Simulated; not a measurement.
# Electron bands of Al₂Se₃

A single layer of Al₂Se₃ with a hexagonal cell, 6.0 Å from its lowest to its highest nuclei; a = 3.695 Å in the plane. The bands below were computed with PBE (a plane-wave cutoff of 420 eV and 8 × 8 × 1 k-points). Zero is the top of the valence band.

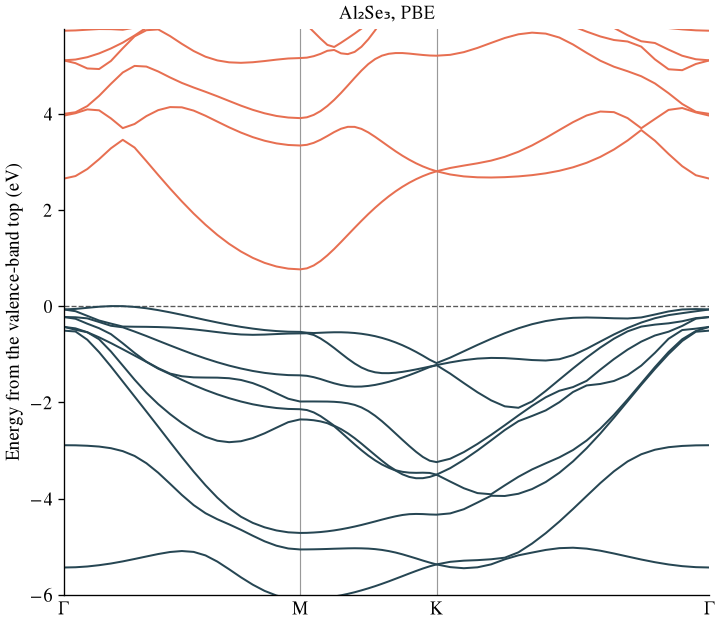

Along this path the valence-band top lies between Γ and M (about 20 % of the way from Γ) and the conduction-band bottom at M. The gap between them is 0.76 eV and indirect; the smallest vertical gap is 1.30 eV, at M. Gaps from PBE tend to fall short of measured ones, often by a third or more. The run leaves out spin–orbit coupling, which splits some of these bands by up to a few tenths of an eV.

```
point  highest filled (eV)  lowest empty (eV)  difference (eV)
    Γ                −0.07               2.65             2.72
    M                −0.54               0.76             1.30
    K                −1.18               2.80             3.99
```

Cost of the run (SCF and bands, PBE, Al2Se3, 5 atoms, k-mesh 8×8×1, cutoff 420 eV): 4.3 s of wall time on 4 threads of AMD EPYC 9R14 (Zen 4), shared host.
